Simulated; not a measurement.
# Relaxation around Au on the Li site in LiF

Au on the Li site in LiF, a crystal with space group Fm3̄m: charge state −1, in a supercell of 54 atoms whose total spin moment was set to 1 μB. The atoms were relaxed with PBEsol.

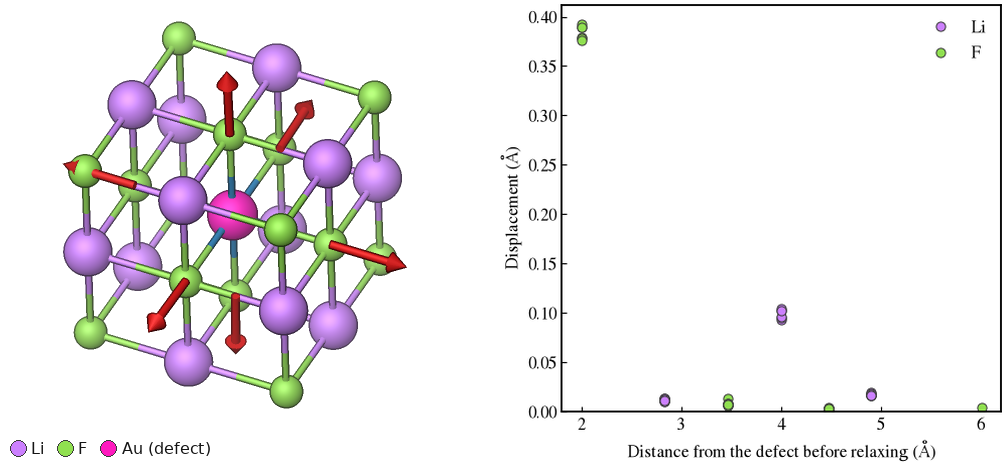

Left: the surroundings of the defect before relaxing, with arrows 4 times as long as the displacements. Right: how far each other atom moves.

The nearest neighbours of the Au atom are six F. Their distance from it grows from 2.00 to 2.39 Å on average. The largest displacement of another atom is 0.39 Å; beyond 4.2 Å, half the shortest distance between a defect and its periodic image, no atom moves by more than 0.02 Å.

The run (relaxation of atoms, PBEsol, spin-polarised, Li26AuF27, 54 atoms, charge -1, k-mesh 1×1×1, cutoff 420 eV) took 47 s on 4 threads of Arm Neoverse V1, shared host.
